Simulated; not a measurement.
# Neighbours in Cs₂PdCl₄, shell by shell

Cs₂PdCl₄, tetragonal, space group P4/mmm (No. 123); a = 7.400 Å and c = 4.604 Å. The picture shows the structure after relaxing cell and atoms with PBEsol.

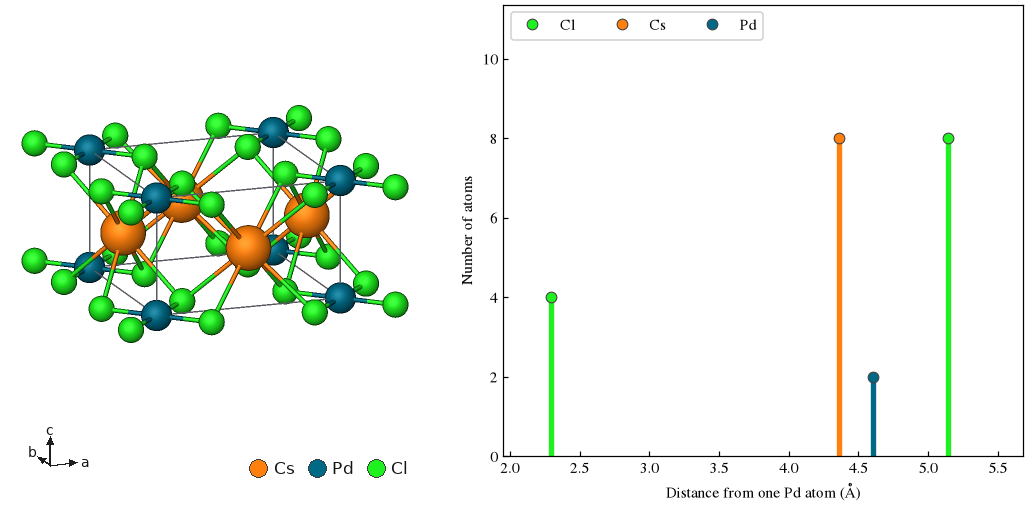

Counting outward from one Pd, the atoms come in shells: 4 Cl at 2.30 Å, 8 Cs at 4.36 Å, 2 Pd at 4.60 Å and 8 Cl at 5.15 Å. A pair distribution function has its peaks at these distances, each broadened by the atoms' motion. The nearest other Pd atoms lie 4.60 Å away, 2.00 times as far as the first shell.

| distance (Å) | element | atoms |
| --- | --- | --- |
| 2.297 | Cl | 4 |
| 4.358 | Cs | 8 |
| 4.604 | Pd | 2 |
| 5.145 | Cl | 8 |

The structure is taken as given: this run doesn't tell whether it is the form that the compound takes at room conditions.

Cost of the run (cell relaxation, PBEsol, Cs2PdCl4, 7 atoms, k-mesh 4×4×6, cutoff 420 eV): 81 s of wall time on 1 thread of Arm Neoverse V1, shared host.
